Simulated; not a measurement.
# Magnetic state of hypothetical GdYSn from several starts, part 2 of 2

A self-consistent run ends on one state, which hangs on the start. Several orders of hypothetical GdYSn are therefore started and their energies compared.

Plane-wave spin-polarised DFT; first run at PBE with U = 6 eV on Gd f; each input names its own settings.

So far: Set-up; A first, coarse relaxation; Relaxation. The relaxed cell has a = 4.603, c = 16.893 Å (conventional setting).

In doubt: couplings from runs with rigid moments are approximate, which bears on exchange couplings and what follows from them.

## Step 4: Start 1: ferro ++

Level of this step: PBE with U = 6 eV on Gd f; plane-wave spin-polarised DFT, collinear, default PAW files, self-consistent single point.

The first start has every moment pointing the same way.

Contents of input.yaml:

```yaml
crystal:
  lattice:
    - [-2.30147129, 2.30147129, 8.44673142]
    - [2.30147129, -2.30147129, 8.44673142]
    - [2.30147129, 2.30147129, -8.44673142]
  atoms:
    - { symbol: Gd, position: [0.67707474, 0.67707474, 0.0], spin: 7.0 }
    - { symbol: Gd, position: [0.32292526, 0.32292526, 0.0], spin: 7.0 }
    - { symbol: "Y", position: [0.0, 0.5, 0.5] }
    - { symbol: "Y", position: [0.5, 0.0, 0.5] }
    - { symbol: Sn, position: [0.86553559, 0.86553559, 0.0] }
    - { symbol: Sn, position: [0.13446441, 0.13446441, 0.0] }
magnetization:
  spin_polarized: true
kpoints:
  mp_grid: { grid: [14, 14, 14] }
hamiltonian:
  xc: pbe
  hubbard:
    sites: [{ species: Gd, l: f, u_eff: 6.0 }]
    projectors: ortho-atomic
scf:
  occupations: { method: fermi_dirac, width: 0.1 }
  lower_state_search: "off"
checkpoint:
  write: ground.run
  compress: false
  write_wavefunctions: false
  write_every: 100000
output:
  write_density: true
  write_potential: true
  elf: true
  volumetric_format: npy
```

Command:

```bash
dft run input.yaml --threads 4 --pin off --max-ram 8192MiB --backend cpu --events-out ev --progress --plain --runs-dir out
```

Numbers of over 12 decimals in the logs are rounded to 6 here.

Output:

```text
[...]
Crystal: 6 atoms, lattice volume = 178.962 Å³
Basis set: ecut = 420 eV, 3517 PW (Γ), FFT grids on a1−a2, a2, a1+a3
Bands: 60, of which v1, the nominal top of the filled ones, is band 43 counted from 1 (42 counted from 0)
Symmetry: 16 space group operations
[...]
k-points: 244 of 2744
[...]
Starting moments: Σ|m| = 14 μB on 2 of 6 sites
[...]
SCF iter   1: F=—  HF=-38409.055724 eV  |F-HF|=—  |Δ(HF+E_count)|=         —  Δρ=1.79e-1 (↑1.54e-1 ↓1.79e-1)  dr2=1.37e1  dr2_m=4.52e1  M=15.307 μB ∫|m|=15.591 μB  β_m=1.00  ethr=3.10e-3  ⟨swp⟩=6.5  Hψ=105677  notcnv=0
[...]
SCF iter  17: F=-38413.723134 eV  HF=-38413.723134 eV  |F-HF|=3.54e-9  |Δ(HF+E_count)|=   5.39e-8  Δρ=2.24e-6 (↑2.24e-6 ↓1.71e-6)  dr2=1.05e-8  dr2_m=5.11e-9  M=15.394 μB ∫|m|=15.769 μB  ethr=1.16e-10  ⟨swp⟩=4.0  Hψ=73274  notcnv=0
SCF 1 converged in 17 iterations: F = -38413.723134 eV  dr2 = 1.05e-8
[...]
SCF converged after 17 iterations
Magnetization: 15.3937 μB (50.6968 up, 35.3032 down)
Absolute magnetization: 15.7721 μB (∫|ρ↑−ρ↓|, with the PAW one-centre terms)
[...]
Per-site moments (μB) at R_I (Å): [(7.274392, 1.313300), (7.274392, 1.313300), (0.046188, 1.333900), (0.046188, 1.333900), (-0.057053, 1.313300), (-0.057053, 1.313300)]
Free energy (F): -38413.723134 eV
[...]
Internal energy: -38413.554273 eV  (E = F + TS)
E sigma→0 (E₀):  -38413.638703 eV
Entropy (-TS):   -0.168861 eV (-28.143 meV/atom)
Fermi energy:    11.223077 eV
[...]
--- Band table (eV; the first three rows and the last of 488) ---
  k-point 0 ↑: bands = [... 39 lower, 2.6193, 3.1434, 4.1840, 7.3899, 8.9920, 10.0002, 10.0002, 10.0157, ... 13 higher]
  k-point 1 ↑: bands = [... 39 lower, 2.6194, 3.2132, 4.2190, 7.4723, 9.0332, 9.8356, 9.9121, 9.9825, ... 13 higher]
  k-point 2 ↑: bands = [... 39 lower, 2.6188, 3.4131, 4.3059, 7.7044, 9.0860, 9.4256, 9.7533, 9.8986, ... 13 higher]
  k-point 243 ↓: bands = [... 39 lower, 13.0244, 13.0244, 13.4577, 13.6477, 13.6477, 13.6593, 13.7310, 13.9133, ... 13 higher]
Occupation matrices written to <dir>
```

Wall time 2.5 min (4 threads of Arm Neoverse V2, shared host); peak memory 3.9 GiB.

Reading the cycles: dr2 is the Hartree energy of the density residual (eV), the measure of convergence; HF is the Harris–Foulkes estimate of the energy, which meets the free energy F at convergence.

Site moment by atom:

```tsv
atom	site moment (μB)
Gd1	7.27
Gd2	7.27
Y3	0.05
Y4	0.05
Sn5	-0.06
Sn6	-0.06
```

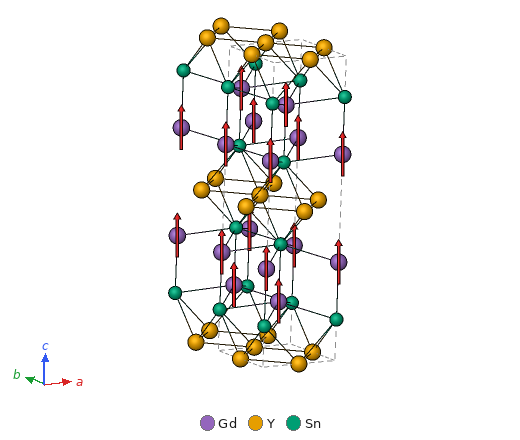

Site moment as arrows, the longest 7.27 μB. Up and down stand for the sign. Arrows give size and sign along the axis of quantisation, drawn up and down the page. 1×2×1 conventional cells are drawn. Some periodic images of atoms are drawn too.

The run ends ferromagnetic, with moments up to 7.27 μB.

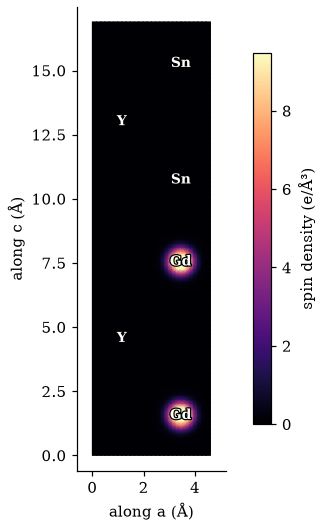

Spin density in the ac plane of the conventional cell at fractional y = 0.000, with atoms of Gd and Y and Sn within 0.2 Å of it. The map starts off the cell's origin, so that atoms lie inside it.

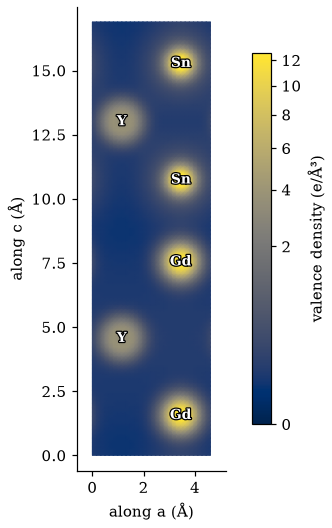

Valence density in the ac plane of the conventional cell at fractional y = 0.000, with atoms of Gd and Y and Sn within 0.2 Å of it. It is the smooth field of the valence electrons, not physical close to the nuclei. The map starts off the cell's origin, so that atoms lie inside it. The colour scale is stretched toward low values.

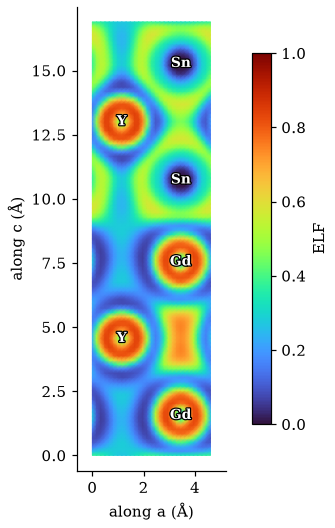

ELF in the ac plane of the conventional cell at fractional y = 0.000, with atoms of Gd and Y and Sn within 0.2 Å of it. It is the smooth field of the valence electrons, not physical close to the nuclei. The map starts off the cell's origin, so that atoms lie inside it.

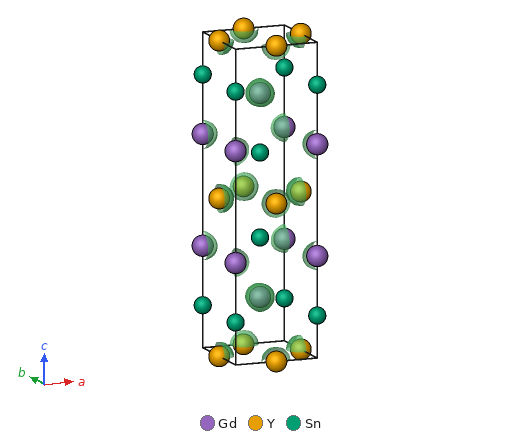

Surface of ELF = 0.77.

## Step 5: Run 2 (antiferro +−)

Now an order with opposed moments, at the same cutoff and smearing.

input.yaml, as its differences from that of step 4:

```diff
@@ -7,3 +7,3 @@
     - { symbol: Gd, position: [0.67707474, 0.67707474, 0.0], spin: 7.0 }
-    - { symbol: Gd, position: [0.32292526, 0.32292526, 0.0], spin: 7.0 }
+    - { symbol: Gd, position: [0.32292526, 0.32292526, 0.0], spin: -7.0 }
     - { symbol: "Y", position: [0.0, 0.5, 0.5] }
@@ -29,6 +29 @@
   write_every: 100000
-output:
-  write_density: true
-  write_potential: true
-  elf: true
-  volumetric_format: npy
```

Output:

```text
[...]
Crystal: 6 atoms, lattice volume = 178.962 Å³
Basis set: ecut = 420 eV, 3517 PW (Γ), FFT grids on a1+a3, a2+a3, a3
Bands: 60, of which v1, the nominal top of the filled ones, is band 43 counted from 1 (42 counted from 0)
Symmetry: 8 space group operations
[...]
k-points: 244 of 2744 (time reversal used)
[...]
Starting moments: Σ|m| = 14 μB on 2 of 6 sites
Starting magnetic order: antiferromagnet; an inversion exchanges its spin sublattices: spin-degenerate at every k-point
[...]
SCF iter   1: F=—  HF=-38409.057926 eV  |F-HF|=—  |Δ(HF+E_count)|=         —  Δρ=1.67e-1 (↑1.67e-1 ↓1.67e-1)  dr2=1.56e1  dr2_m=4.52e1  M=-0.000 μB ∫|m|=15.090 μB  β_m=1.00  ethr=3.10e-3  ⟨swp⟩=6.6  Hψ=113239  notcnv=0
[...]
SCF iter  13: F=-38413.618628 eV  HF=-38413.618628 eV  |F-HF|=4.29e-10  |Δ(HF+E_count)|=   1.68e-7  Δρ=2.55e-6 (↑2.55e-6 ↓2.55e-6)  dr2=3.37e-8  dr2_m=6.93e-9  M=-0.000 μB ∫|m|=14.916 μB  ethr=1.16e-10  ⟨swp⟩=3.3  Hψ=60956  notcnv=0
SCF 1 converged in 13 iterations: F = -38413.618628 eV  dr2 = 3.37e-8
[...]
SCF converged after 13 iterations
Magnetization: -0.0000 μB (43.0000 up, 43.0000 down)
Absolute magnetization: 14.9183 μB (∫|ρ↑−ρ↓|, with the PAW one-centre terms)
[...]
Per-site moments (μB) at R_I (Å): [(7.165376, 1.313300), (-7.165377, 1.313300), (-1.2971388106573213e-6, 1.333900), (-1.297138810451143e-6, 1.333900), (0.025812, 1.313300), (-0.025811, 1.313300)]
Free energy (F): -38413.618628 eV
[...]
Internal energy: -38413.392531 eV  (E = F + TS)
E sigma→0 (E₀):  -38413.505579 eV
Entropy (-TS):   -0.226097 eV (-37.683 meV/atom)
Fermi energy:    11.261625 eV
[...]
Occupation matrices written to <dir>
```

It took 2.7 min on 4 threads; peak memory 4.2 GiB.

Site moment by atom:

```tsv
atom	site moment (μB)
Gd1	7.17
Gd2	-7.17
Y3	0.00
Y4	0.00
Sn5	0.03
Sn6	-0.03
```

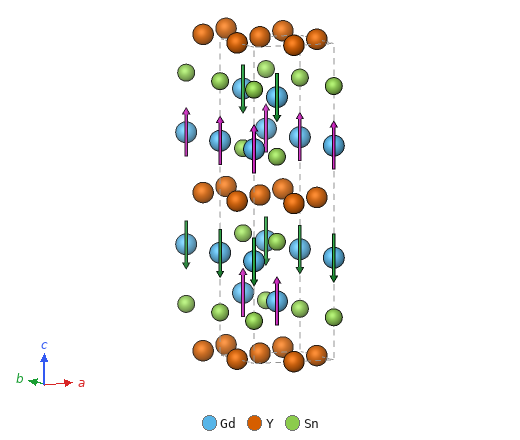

Site moment as arrows, the longest 7.17 μB. Up and down stand for the sign. Arrows give size and sign along the axis of quantisation, drawn up and down the page. The two directions have two colours. 1×2×1 conventional cells are drawn. Some periodic images of atoms are drawn too.

The run ends antiferromagnetic, with moments up to 7.17 μB, 17.4 meV an atom above the first run in free energy.

## Step 6: Order 3, typed as antiferro q=(1/2,1/2,1/2) +−+−

Wavevectors q are in fractions of the reciprocal vectors of the first cell as typed.

This order needs a doubled cell of 12 atoms.

input.yaml, the sections that differ from step 5:

```yaml
crystal:
  lattice:
    - [-4.60294258, 4.60294258, 16.89346284]
    - [0.0, 0.0, 16.89346284]
    - [0.0, 4.60294258, 0.0]
  atoms:
    - { symbol: Gd, position: [0.0, 0.67707474, 0.0], spin: 7.0 }
    - { symbol: Gd, position: [0.5, 0.67707474, 0.0], spin: -7.0 }
    - { symbol: Gd, position: [0.0, 0.32292526, 0.0], spin: 7.0 }
    - { symbol: Gd, position: [0.5, 0.32292526, 0.0], spin: -7.0 }
    - { symbol: "Y", position: [0.5, 0.5, 0.5] }
    - { symbol: "Y", position: [0.0, 0.5, 0.5] }
    - { symbol: "Y", position: [0.0, 0.0, 0.5] }
    - { symbol: "Y", position: [0.5, 0.0, 0.5] }
    - { symbol: Sn, position: [0.0, 0.86553559, 0.0] }
    - { symbol: Sn, position: [0.5, 0.86553559, 0.0] }
    - { symbol: Sn, position: [0.0, 0.13446441, 0.0] }
    - { symbol: Sn, position: [0.5, 0.13446441, 0.0] }
kpoints:
  mp_grid: { grid: [7, 14, 14] }
# magnetization, hamiltonian, scf, checkpoint: as in step 5
```

Output:

```text
[...]
Crystal: 12 atoms, lattice volume = 357.923 Å³
Basis set: ecut = 420 eV, 7009 PW (Γ), FFT grids on a1−a2−a3, a2, a3
Bands: 120, of which v1, the nominal top of the filled ones, is band 86 counted from 1 (85 counted from 0)
Symmetry: 16 space group operations
[...]
k-points: 144 of 1372
[...]
Starting moments: Σ|m| = 28 μB on 4 of 12 sites
[...]
Free energy (F): -76827.258714 eV
[...]
Internal energy: -76826.826259 eV  (E = F + TS)
E sigma→0 (E₀):  -76827.042487 eV
Entropy (-TS):   -0.432456 eV (-36.038 meV/atom)
Fermi energy:    11.249984 eV
[...]
Occupation matrices written to <dir>
[key lines of the parts left out:]
SCF converged after 13 iterations
Magnetization: 0.0000 μB (86.0000 up, 86.0000 down)
```

It took 2.9 min on 4 threads; peak memory 7.2 GiB; 11 min of CPU time.

Site moment by atom:

```tsv
atom	site moment (μB)
Gd1	7.18
Gd2	-7.18
Gd3	7.18
Gd4	-7.18
Y5	-0.04
Y6	0.04
Y7	-0.04
Y8	0.04
Sn9	0.03
Sn10	-0.03
Sn11	0.03
Sn12	-0.03
```

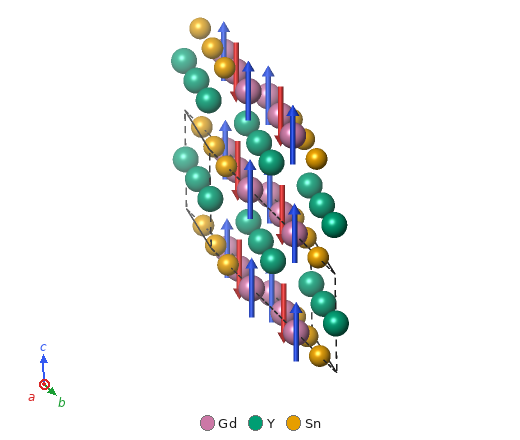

Site moment as arrows, the longest 7.18 μB. Up and down stand for the sign. Arrows give size and sign along the axis of quantisation, drawn up and down the page. The two directions have two colours. 1×1×2 cells are drawn. Some periodic images of atoms are drawn too.

The run ends antiferromagnetic, with moments up to 7.18 μB, 15.6 meV an atom above the first run in free energy.

## Step 7: Order 4, typed as antiferro q=(0,1/2,0) +−−+

The cell is doubled to 12 atoms to hold this order.

This run holds the same structure in another cell (a 18.104 → 9.052 Å, b 16.893 → 18.104 Å, c 4.603 → 9.052 Å, α 90.0 → 150.5°, β 75.3 → 150.5°, γ 21.1 → 42.1°).

input.yaml, the sections that differ from step 6:

```yaml
crystal:
  lattice:
    - [-2.30147129, 2.30147129, 8.44673142]
    - [4.60294258, -4.60294258, 16.89346284]
    - [2.30147129, 2.30147129, -8.44673142]
  atoms:
    - { symbol: Gd, position: [0.67707474, 0.33853737, 0.0], spin: 7.0 }
    - { symbol: Gd, position: [0.67707474, 0.83853737, 0.0], spin: -7.0 }
    - { symbol: Gd, position: [0.32292526, 0.16146263, 0.0], spin: -7.0 }
    - { symbol: Gd, position: [0.32292526, 0.66146263, 0.0], spin: 7.0 }
    - { symbol: "Y", position: [0.0, 0.25, 0.5] }
    - { symbol: "Y", position: [0.0, 0.75, 0.5] }
    - { symbol: "Y", position: [0.5, 0.0, 0.5] }
    - { symbol: "Y", position: [0.5, 0.5, 0.5] }
    - { symbol: Sn, position: [0.86553559, 0.432767795, 0.0] }
    - { symbol: Sn, position: [0.86553559, 0.932767795, 0.0] }
    - { symbol: Sn, position: [0.13446441, 0.067232205, 0.0] }
    - { symbol: Sn, position: [0.13446441, 0.567232205, 0.0] }
kpoints:
  mp_grid: { grid: [14, 7, 14] }
# magnetization, hamiltonian, scf, checkpoint: as in step 6
```

Output:

```text
basis.fft_grid_basis auto: the FFT boxes are laid along the combinations [[1, 0, 1], [0, 1, 2], [0, 0, 1]] of the cell's own vectors, 4.603, 9.206 and 9.052 Å long. The dense box has 32×64×64 points. Along the cell's own vectors, as sized, it would have 64×125×64, 3.91 times as many. basis.fft_grid_basis: typed keeps the cell's own vectors: state it where this run's energies or levels are differenced outside the engine with another run's, or held beside a run that keeps those vectors.
Engine: dft, aarch64-unknown-linux-gnu
Pseudopotentials: kind: paw
[...]
with nothing else changed it takes a maximum of at least 15.53 GiB, with nothing to spare, and 17.09 GiB leaves up to a tenth: --max-ram 17.09GiB where that set the maximum, else more of the term that did, and with no share typed, where 17.09 GiB is over 0.88 of the host's memory or its container's limit, a share of 0.88 or more that holds the maximum too (--max-ram-frac F), where one does; The budget is ten eleventh [...]
```

The job ended after 29 s (4 threads; peak memory 6.1 GiB).

The run ended with an error.

The program's message: “Error: memory limit exceeded: the `cold-start seed` phase needs 15.53 GiB against the run's memory maximum of 8.00 GiB; largest carriers: wavefunctions 9.31 GiB, hubbard atomic tables 5.58 GiB, unmode …”

The program's reason: memory limit exceeded: the `cold-start seed` phase needs 15.53 GiB against the run's memory maximum of 8.00 GiB.

## Step 8: Ranking

Lowest of the starts tried; no proof of the ground state. Ranking, by row:

```tsv
typed order	final state	order kept	energy over the lowest (meV an atom)	energy (meV a magnetic atom)	largest moment (μB)	net moment (μB a cell)	atoms
ferro ++	ferromagnetic	yes	0	0	7.274	15.39	6
antiferro q=(1/2,1/2,1/2) +-+-	antiferromagnetic	yes	15.63	46.89	7.179	0	12
antiferro +-	antiferromagnetic	yes	17.42	52.25	7.165	0	6
```

## Step 9: Check by the couplings

Couplings from a run on the lowest state (rigid moments), for some of the shells:

```tsv
pair	distance (Å)	mean J (meV)	range within the shell (meV)
Gd–Gd	4.08	6.16	0
Gd–Gd	4.60	1.41	0
Gd–Gd	5.98	0.659	0
Gd–Gd	6.51	-8.8e-4	0
Gd–Gd	7.55	0.460	0
Gd–Gd	7.68	0.0522	0
Gd–Gd	8.84	0.0773	0
Gd–Gd	9.05	0.0566	0
```

With E = −Σ J e·e over ordered pairs, summed pair by pair out to 11.90 Å, the orders cost (meV a magnetic atom):

```tsv
typed order	self-consistent	from the couplings
ferro ++	0.0	0.0
antiferro q=(1/2,1/2,1/2) +-+-	46.9	52.7
antiferro +-	52.3	55.2
```

## Step 10: Summary of results

```yaml
lowest_state_found: ferromagnetic (typed ferro ++)
largest_site_moment_in_that_state: 7.27 μB
net_moment_a_cell_in_that_state: 15.4 μB
next_state: antiferromagnetic, 46.9 meV a magnetic atom higher
```

In words: Of the runs that finished, the ferromagnetic state from the start «ferro ++» lies lowest, with moments up to 7.27 μB, 47 meV a magnetic atom below the next, an antiferromagnetic state. The moments on Gd change by no more than 2 % between the orders, so they keep their size. The couplings rank the orders as the self-consistent runs do; the largest miss is 5.79 meV, on an order at 46.9 meV. Not in the ranking, since the run did not finish: «antiferro q=(0,1/2,0) +−−+». These are free energies at a smearing of 0.1 eV. Over both relaxations the volume changed by +8.8 %. The shortest Gd–Gd distance went from 3.97 to 4.08 Å.

**Limits.** Only free energies at a smearing of 0.1 eV are compared; with states at the Fermi level the differences shift at zero width. Only the starts of this study were tried; further patterns, canted and longer-period orders are not in the ranking. The program's own search for lower states was off in the run that this rests on. The 4f shell is half filled, so it carries no orbital moment to first order.

[Logs and program files are shortened in this print: banners, set-up blocks, solver, clock and traceback lines can be left out without a mark of their own.]

[Logs are printed without paths, hosts, clocks, repeated set-up lines and the standing remarks that a program may print on its own settings, such as how far it seeks lower states.]

[Hosts, paths, dates, database ids (printed as entryN), source tags and the programs' standing remarks are cut or masked in the printed files.]

[Where a cell is said to come from a database of computed structures, the database is the Materials Project.]
